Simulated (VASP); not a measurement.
# CrB: accuracy against cost in the PAW data sets and SCF solver

A convergence test on CrB: the PAW data sets and SCF solver. The atoms are off their equilibrium sites, so that forces can be compared too. The series runs use PBEsol. The PAW data sets tried: minimal 64: Cr B; recommended 64: Cr_pv B; recommended 54: Cr_pv B; semicore 64: Cr_sv B; gw 64: Cr_sv_GW B_GW; hard 64: Cr_pv B_h; soft 64: Cr_pv B_s. The SCF solver tried: ALGO = Normal; ALGO = Fast; ALGO = VeryFast; ALGO = All; ALGO = Damped; AMIX = 0.1, BMIX = 0.01; AMIX = 0.8; IMIX = 1, AMIX = 0.2. Left out of this account: 1 further run (self-consistent run: it diverged and was aborted). The atoms of the start are displaced at random from the sites of a Cmcm cell.

Calculated with VASP 6.6.1; PBEsol, spin-polarised from a ferromagnetic start; plane waves and PAW (Cr, B), in the first sound run; inputs show where later runs differ.

## (1) The starting structure

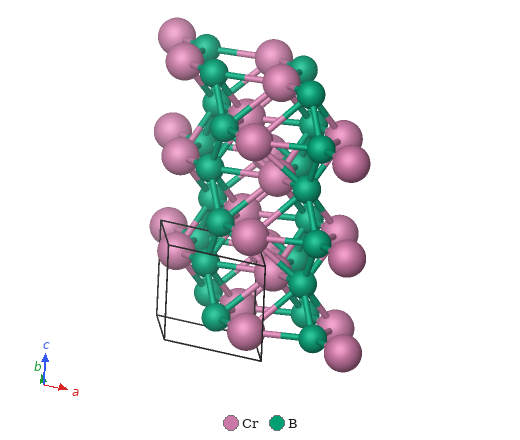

The cell as given, slightly off an axis (chromium pink, boron teal). 2×2×3 cells are drawn.

As a file:

```xyz
4
Lattice="1.4845 -3.9290 0.0000 1.4845 3.9290 0.0000 0.0000 0.0000 2.9320" Properties=species:S:1:pos:R:3 pbc="T T T"
Cr    1.4415   -2.8203    0.7126
Cr    1.5004    2.7281    2.1997
B     1.4692   -0.4879    0.7334
B     1.5176    0.5507    2.2347
```

## (2) PAW data sets: minimal 64: Cr B

Data sets differ in which electrons are valence and how hard the partial waves are. PBEsol restores the gradient expansion of exchange and is tuned for the cells of solids.

Contents of INCAR:

```
SYSTEM = CrB
PREC = Accurate
ENCUT = 420
EDIFF = 1E-06
NELM = 100
ISMEAR = -1
SIGMA = 0.05
LREAL = .FALSE.
ALGO = Normal
GGA = PS
NBANDS = 21
ISPIN = 2
MAGMOM = 3 3 0 0
LASPH = .TRUE.
LMAXMIX = 4
LORBIT = 11
LWAVE = .FALSE.
LCHARG = .FALSE.
KPAR = 4
ISIF = 2
```

Contents of POSCAR:

```
CrB
1.0
    1.4845000000     -3.9290000000      0.0000000000
    1.4845000000      3.9290000000      0.0000000000
    0.0000000000      0.0000000000      2.9320000000
Cr B
2 2
Direct
    0.8444230000      0.1266050000      0.2430480000
    0.1581710000      0.8525320000      0.7502470000
    0.5569360000      0.4327550000      0.2501400000
    0.4410650000      0.5812210000      0.7621670000
```

Contents of KPOINTS:

```
Automatic mesh
0
Gamma
8 8 8
0 0 0
```

PAW data sets: Cr and B (PBE family, release 64).

Launch:

```
mpirun -np 4 vasp_std
```

Log:

```text
[banner, memory and clock lines left out]
running    4 mpi-ranks, on    1 nodes
 distrk:  each k-point on    1 cores,    4 groups
 distr:  one band on    1 cores,    1 groups

 POSCAR found type information on POSCAR CrB
 POSCAR found :  2 types and       4 ions
|                                                                             |
|               ----> ADVICE to this user running VASP <----                  |
|                                                                             |
|     You enforced a specific xc type in the INCAR file but a different       |
|     [... a line on the potential file left out ...]
|     I HOPE YOU KNOW WHAT YOU ARE DOING!                                     |
|                                                                             |

 LDA part: xc-table for (Slater+PW92), standard interpolation
 POSCAR, INCAR and KPOINTS ok, starting setup
 FFT: planning ... GRIDC
 FFT: planning ... GRID_SOFT
 FFT: planning ... GRID
 WAVECAR not read
 entering main loop
       N       E                     dE             d eps       ncg     rms          rms(c)
DAV:   1     0.714593961926E+02    0.71459E+02   -0.61116E+03 22384   0.807E+02
DAV:   2    -0.373054582519E+02   -0.10876E+03   -0.98184E+02 21975   0.195E+02
DAV:   3    -0.434255803975E+02   -0.61201E+01   -0.58274E+01 25910   0.546E+01
DAV:   4    -0.435544571652E+02   -0.12888E+00   -0.12824E+00 26322   0.782E+00
DAV:   5    -0.435563774400E+02   -0.19203E-02   -0.19197E-02 27206   0.884E-01    0.333E+01
DAV:   6    -0.385186421941E+02    0.50377E+01   -0.23829E+01 30904   0.883E+01    0.114E+01
DAV:   7    -0.387549351295E+02   -0.23629E+00   -0.14572E+01 29596   0.687E+01    0.162E+01
DAV:   8    -0.367334023494E+02    0.20215E+01   -0.79326E+00 31511   0.323E+01    0.469E+00
DAV:   9    -0.366032860960E+02    0.13012E+00   -0.15562E-01 31713   0.627E+00    0.195E+00
DAV:  10    -0.365808670912E+02    0.22419E-01   -0.25872E-02 34362   0.228E+00    0.113E+00
DAV:  11    -0.365776998060E+02    0.31673E-02   -0.51449E-03 33556   0.836E-01    0.235E-01
DAV:  12    -0.365778042150E+02   -0.10441E-03   -0.80678E-04 31774   0.211E-01    0.922E-02
DAV:  13    -0.365778246124E+02   -0.20397E-04   -0.68568E-05 30650   0.968E-02    0.197E-02
DAV:  14    -0.365778280113E+02   -0.33989E-05   -0.10027E-05 28182   0.256E-02    0.145E-02
DAV:  15    -0.365778292843E+02   -0.12729E-05   -0.20613E-06 15527   0.190E-02    0.548E-03
DAV:  16    -0.365778287476E+02    0.53663E-06   -0.85750E-07 12626   0.923E-03
   1 F= -.36577829E+02 E0= -.36565954E+02  d E =-.237496E-01  mag=     0.0002
```

The job ended after 36 s (4 MPI ranks of Intel Xeon 6975P-C (Granite Rapids), shared host; peak memory 1.2 GiB).

The logs omit lines about the potential files and the build; timing stands in the text.

Parts of OUTCAR (step 2):

```text
ion  position               nearest neighbor table
   1  0.844  0.127  0.243-   4 2.07   4 2.15   3 2.16   4 2.18   3 2.20   4 2.25   3 2.33   2 2.60
                             2 2.62   2 2.66   2 2.69   2 2.72   2 2.75
   2  0.158  0.853  0.750-   4 2.18   3 2.18   3 2.18   3 2.23   3 2.23   4 2.29   4 2.31   1 2.60
                             1 2.62   1 2.66   1 2.69   1 2.72   1 2.75
   3  0.557  0.433  0.250-   4 1.77   4 1.83   1 2.16   2 2.18   2 2.18   1 2.20   2 2.23   2 2.23
                             1 2.33
   4  0.441  0.581  0.762-   3 1.77   3 1.83   1 2.07   1 2.15   1 2.18   2 2.18   1 2.25   2 2.29
                             2 2.31

  LATTYP: Found a base centered orthorhombic cell.
 ALAT       =     2.9690000000
 B/A-ratio  =     2.6466823846
 C/A-ratio  =     0.9875378915

 Subroutine GETGRP returns: Found  1 space group operations
 (whereof  1 operations were pure point group operations)

The static configuration has the point symmetry C_1 .

 Found    260 irreducible k-points:

   k-points           NKPTS =    260   k-points in BZ     NKDIM =    260   number of bands    NBANDS=     21

   dimension x,y,z NGX =    28 NGY =   28 NGZ =   20
   dimension x,y,z NGXF=    56 NGYF=   56 NGZF=   40

   ENCUT  =  420.0 eV  30.87 Ry    5.56 a.u.   7.02  7.02  4.90*2*pi/ulx,y,z

   NELECT =      18.0000    total number of electrons

 k-points in reciprocal lattice and weights: Automatic mesh
   0.00000000  0.00000000  0.00000000       0.002
   0.12500000 -0.00000000  0.00000000       0.004
  -0.00000000  0.12500000  0.00000000       0.004
   0.25000000 -0.00000000  0.00000000       0.004
  -0.00000000  0.25000000  0.00000000       0.004
   0.37500000  0.00000000  0.00000000       0.004
   0.00000000  0.37500000  0.00000000       0.004
   0.50000000 -0.00000000  0.00000000       0.002
  -0.00000000  0.50000000  0.00000000       0.002
[...]
-0.37500000  0.37500000  0.50000000       0.004
   0.50000000  0.50000000  0.50000000       0.002

 average (electrostatic) potential at core
       1 -40.7545       2 -40.6965       3 -24.3804       4 -24.3963

 E-fermi :   8.2691

 spin component 1
 k-point     1 :       0.0000    0.0000    0.0000
  band No.  band energies     occupation
    ...
      6       5.3127      1.00000
      7       6.5228      1.00000
      8       7.4880      1.00000
      9       7.7741      0.99995
     10       8.2542      0.57424
     11       8.6411      0.00059
     12       8.8754      0.00001
     13       9.3708      0.00000
     14      12.1074      0.00000
     15      13.0029      0.00000
    ...

 k-point     2 :       0.1250   -0.0000    0.0000
  band No.  band energies     occupation
    ...
      6       5.5214      1.00000
      7       6.9952      1.00000
      8       7.1018      1.00000
      9       7.3689      1.00000
     10       7.7113      0.99999
     11       8.6832      0.00025
     12       9.3590      0.00000
     13       9.9991      0.00000
     14      11.7921      0.00000
     15      12.4913      0.00000
    ...

 k-point     3 :      -0.0000    0.1250    0.0000
  band No.  band energies     occupation
    ...
      6       5.5306      1.00000
      7       6.8882      1.00000
      8       7.1117      1.00000
      9       7.5119      1.00000
     10       7.6598      0.99999
     11       8.7015      0.00018
     12       9.4736      0.00000
     13       9.9627      0.00000
     14      11.7683      0.00000
     15      12.4805      0.00000
    ...

 k-point     4 :       0.2500   -0.0000    0.0000
  band No.  band energies     occupation
    ...
      6       5.6746      1.00000
      7       6.7000      1.00000
      8       7.1698      1.00000
      9       7.3245      1.00000
     10       7.8022      0.99991
     11       8.2895      0.39966
     12       9.5073      0.00000
     13      10.6400      0.00000
     14      11.1988      0.00000
     15      12.0666      0.00000
    ...

 k-point     5 :      -0.0000    0.2500    0.0000
  band No.  band energies     occupation
    ...
      6       5.5263      1.00000
      7       6.6464      1.00000
      8       7.1245      1.00000
      9       7.3562      1.00000
     10       8.0341      0.99099
     11       8.3214      0.26003
     12       9.6027      0.00000
     13      10.5509      0.00000
     14      11.2279      0.00000
     15      12.1479      0.00000
    ...

 k-point     6 :       0.3750    0.0000    0.0000
  band No.  band energies     occupation
    ...
      6       5.6694      1.00000
      7       6.4231      1.00000
      8       6.8579      1.00000
      9       7.7201      0.99998
     10       7.8579      0.99973
     11       8.6502      0.00049
     12       9.2742      0.00000
     13       9.7163      0.00000
     14      11.7608      0.00000
     15      11.9610      0.00000
    ...

  Total       -3.2954029     -2.3083732     -2.6802045      0.2879579      0.0119823      0.1543393
  in kB     -154.3700031   -108.1335397   -125.5516193     13.4891129      0.5612981      7.2298767
  external PRESSURE =    -129.3517207 kB  Pullay stress =       0.0000000 kB

  energy-cutoff  :      420.00
  volume of cell :       34.20
      direct lattice vectors                 reciprocal lattice vectors
     1.484500000 -3.929000000  0.000000000     0.336813742 -0.127258844  0.000000000
     1.484500000  3.929000000  0.000000000     0.336813742  0.127258844  0.000000000
     0.000000000  0.000000000  2.932000000     0.000000000  0.000000000  0.341064120

 POSITION                                       TOTAL-FORCE (eV/Angst)
 -----------------------------------------------------------------------------------
      1.44149     -2.82031      0.71262         0.836165      0.431538      0.562649
      1.50039      2.72814      2.19972        -0.202469      1.206149      0.021026
      1.46920     -0.48791      0.73341         0.044784     -0.604049      0.195928
      1.51758      0.55067      2.23467        -0.678480     -1.033637     -0.779604
 -----------------------------------------------------------------------------------
    total drift:                               -0.000052      0.000257      0.000011

  FREE ENERGIE OF THE ION-ELECTRON SYSTEM (eV)
  ---------------------------------------------------
  free  energy   TOTEN  =       -36.5778287476 eV

  energy  without entropy=      -36.5540791366  energy(sigma->0) =      -36.56595394

 total charge
# of ion       s       p       d       tot
------------------------------------------
    1        0.484   0.820   4.607   5.910
    2        0.467   0.777   4.553   5.797
    3        0.690   1.245   0.000   1.936
    4        0.699   1.259   0.000   1.958
--------------------------------------------------
tot          2.341   4.100   9.160  15.601

 magnetization (x)
# of ion       s       p       d       tot
------------------------------------------
    1       -0.000  -0.000  -0.000  -0.000
    2        0.000   0.000   0.001   0.001
    3       -0.000  -0.000   0.000  -0.000
    4       -0.000  -0.000   0.000  -0.000
--------------------------------------------------
tot         -0.000  -0.000   0.000   0.000

[... 6 further parts left out ...]
```

The moments of the start collapse, so the state is non-magnetic; other starts or orders were not tried. The PAW data sets were made with PBE, which is usual practice but a small mismatch for other functionals. The data set Cr keeps the semicore shell frozen, which is cheaper and a little less accurate.

This step gave:

| Quantity | Value |
| --- | --- |
| SCF cycles | 16 |
| electrons | 18 |
| bands | 21 |
| irreducible k-points | 260 |
| symmetry operations | 1 |
| free energy (TOTEN) | -36.58 eV |
| energy at zero smearing | -36.57 eV |
| Fermi energy | 8.269 eV |
| pressure | -12.94 GPa |
| metallic | yes |

Spin moment in the PAW sphere by atom:

| atom | spin moment in the PAW sphere (μB) |
| --- | --- |
| Cr1 | 0.0000 |
| Cr2 | 0.0010 |
| B3 | 0.0000 |
| B4 | 0.0000 |

The series starts at -9.1415 eV an atom and -12.94 GPa, after 16 cycles in 36 s.

## (3) PAW data sets: recommended 64: Cr pv B

This step: PBEsol, spin-polarised from a ferromagnetic start; plane waves and PAW (Cr_pv, B) (VASP 6.6.1).

Changes to INCAR since step 2:

```diff
@@ -10,3 +10,3 @@
 GGA = PS
-NBANDS = 21
+NBANDS = 27
 ISPIN = 2
```

POSCAR is that of step 2.

KPOINTS is that of step 2.

The projector-augmented-wave data sets are Cr_pv and B (PBE family, release 64).

Launch:

```
mpirun -np 4 vasp_std
```

Log:

```text
[banner, memory and clock lines left out]
running    4 mpi-ranks, on    1 nodes
[...]
[... a notice as in an earlier step ...]

 LDA part: xc-table for (Slater+PW92), standard interpolation
 POSCAR, INCAR and KPOINTS ok, starting setup
[...]
entering main loop
       N       E                     dE             d eps       ncg     rms          rms(c)
DAV:   1     0.266477821560E+03    0.26648E+03   -0.14555E+04 28328   0.113E+03
DAV:   2    -0.312859992528E+02   -0.29776E+03   -0.28205E+03 28332   0.360E+02
DAV:   3    -0.434707526110E+02   -0.12185E+02   -0.11919E+02 31979   0.821E+01
DAV:   4    -0.436297674212E+02   -0.15901E+00   -0.15854E+00 33945   0.878E+00
[...]
DAV:  13    -0.366770050096E+02   -0.76340E-05   -0.45499E-05 32953   0.542E-02    0.248E-02
DAV:  14    -0.366770081402E+02   -0.31305E-05   -0.95717E-06 31638   0.255E-02    0.130E-02
DAV:  15    -0.366770083066E+02   -0.16642E-06   -0.82983E-07 17558   0.107E-02
   1 F= -.36677008E+02 E0= -.36665200E+02  d E =-.236161E-01  mag=     0.0001
```

Run time: 45 s. Hardware: 4 MPI ranks; peak memory 1.4 GiB.

From OUTCAR (step 3):

```text
  Total       -3.6227018     -2.5766333     -2.9488958      0.2596151      0.0050155      0.1471755
  in kB     -169.7020066   -120.6999267   -138.1382095     12.1614222      0.2349460      6.8942935
  external PRESSURE =    -142.8467142 kB  Pullay stress =       0.0000000 kB

 POSITION                                       TOTAL-FORCE (eV/Angst)
 -----------------------------------------------------------------------------------
      1.44149     -2.82031      0.71262         0.813394      0.349960      0.549893
      1.50039      2.72814      2.19972        -0.201750      1.252460      0.020921
      1.46920     -0.48791      0.73341         0.046022     -0.590826      0.194067
      1.51758      0.55067      2.23467        -0.657666     -1.011594     -0.764881
 -----------------------------------------------------------------------------------
    total drift:                                0.000264      0.000587     -0.000226

  FREE ENERGIE OF THE ION-ELECTRON SYSTEM (eV)
  ---------------------------------------------------
  free  energy   TOTEN  =       -36.6770083066 eV

  energy  without entropy=      -36.6533922473  energy(sigma->0) =      -36.66520028

[... 2 parts as in an earlier step ...]

[... 2 further parts left out ...]
[key lines of the parts left out:]
E-fermi :  10.5479
```

With 30 valence electrons the pressure is -14.28 GPa, -1.35 GPa from the first of the series, after 15 cycles in 45 s.

## (4) PAW data sets: recommended 54: Cr pv B

INCAR is that of step 3.

POSCAR is that of step 3.

KPOINTS is that of step 3.

The projector-augmented-wave data sets are Cr_pv and B (PBE family, release 54).

Launch:

```
mpirun -np 4 vasp_std
```

Log:

```text
[... set-up lines as in an earlier step ...]
 entering main loop
       N       E                     dE             d eps       ncg     rms          rms(c)
[... 15 cycles as in an earlier step ...]
   1 F= -.36677008E+02 E0= -.36665200E+02  d E =-.236161E-01  mag=     0.0001
```

It took 48 s on 4 MPI ranks; peak memory 1.4 GiB; 2.6 min of CPU time.

Parts of OUTCAR (step 4):

```text
[... 7 parts as in an earlier step ...]

[... 1 further part left out ...]
[key lines of the parts left out:]
E-fermi :  10.5479
```

With 30 valence electrons the pressure is -14.28 GPa, -1.35 GPa from the first of the series, after 15 cycles in 48 s.

## (5) PAW data sets: semicore 64: Cr sv B

This step: PBEsol, spin-polarised from a ferromagnetic start; plane waves and PAW (Cr_sv, B) (VASP 6.6.1).

Changes to INCAR since step 4:

```diff
@@ -2,3 +2,3 @@
 PREC = Accurate
-ENCUT = 420
+ENCUT = 520
 EDIFF = 1E-06
@@ -10,3 +10,3 @@
 GGA = PS
-NBANDS = 27
+NBANDS = 29
 ISPIN = 2
```

POSCAR is that of step 4.

KPOINTS is that of step 4.

PAW data sets: Cr_sv and B (PBE family, release 64).

Launch:

```
mpirun -np 4 vasp_std
```

Log:

```text
[... set-up lines as in an earlier step ...]
 entering main loop
       N       E                     dE             d eps       ncg     rms          rms(c)
DAV:   1     0.544011699392E+03    0.54401E+03   -0.17851E+04 38734   0.351E+03
DAV:   2    -0.649454091175E+00   -0.54466E+03   -0.51770E+03 36104   0.701E+02
DAV:   3    -0.384121101069E+02   -0.37763E+02   -0.36765E+02 42898   0.199E+02
DAV:   4    -0.431765717685E+02   -0.47645E+01   -0.47007E+01 57496   0.434E+01
[...]
DAV:  15    -0.368729236249E+02    0.64874E-05   -0.14067E-05 47169   0.566E-02    0.206E-02
DAV:  16    -0.368729225910E+02    0.10339E-05   -0.43441E-06 32405   0.286E-02    0.524E-03
DAV:  17    -0.368729225787E+02    0.12269E-07   -0.93835E-07 22382   0.135E-02
   1 F= -.36872923E+02 E0= -.36861186E+02  d E =-.234741E-01  mag=     0.0000
```

It took 82 s on 4 MPI ranks; peak memory 1.8 GiB; 4.5 min of CPU time.

From OUTCAR (step 5):

```text
  Total       -3.8782937     -2.8613950     -3.2015233      0.2633575      0.0068309      0.1466550
  in kB     -181.6749632   -134.0393161   -149.9723039     12.3367315      0.3199855      6.8699149
  external PRESSURE =    -155.2288611 kB  Pullay stress =       0.0000000 kB

 POSITION                                       TOTAL-FORCE (eV/Angst)
 -----------------------------------------------------------------------------------
      1.44149     -2.82031      0.71262         0.815796      0.360418      0.551294
      1.50039      2.72814      2.19972        -0.201599      1.252789      0.022490
      1.46920     -0.48791      0.73341         0.046760     -0.597715      0.192474
      1.51758      0.55067      2.23467        -0.660956     -1.015493     -0.766258
 -----------------------------------------------------------------------------------
    total drift:                                0.000095      0.000114      0.000365

  FREE ENERGIE OF THE ION-ELECTRON SYSTEM (eV)
  ---------------------------------------------------
  free  energy   TOTEN  =       -36.8729225787 eV

  energy  without entropy=      -36.8494484408  energy(sigma->0) =      -36.86118551

 magnetization (x)
# of ion       s       p       d       tot
------------------------------------------
    1        0.000  -0.000   0.000   0.000
    2        0.000   0.000   0.000   0.000
    3       -0.000  -0.000   0.000  -0.000
    4       -0.000  -0.000   0.000  -0.000
--------------------------------------------------
tot          0.000  -0.000   0.000   0.000

[... 3 further parts left out ...]
[key lines of the parts left out:]
E-fermi :  12.6303
```

With 34 valence electrons the pressure is -15.52 GPa, -2.59 GPa from the first of the series, after 17 cycles in 82 s.

(Continued in part 2 of 3.)

[Lines on the potential files, build, host, timing and source positions are cut from VASP's logs without a mark.]

[Logs are printed without paths, hosts, clocks, repeated set-up lines and the standing remarks that a program may print on its own settings, such as how far it seeks lower states.]

[Hosts, paths, dates, database ids (printed as entryN), source tags and the programs' standing remarks are cut or masked in the printed files.]

[A measured line is paired with the nearest computed mode of its activity, which favours agreement.]

[In band tables of VASP the shares of atoms and orbitals are scaled to a sum of 1 inside the atoms' spheres.]
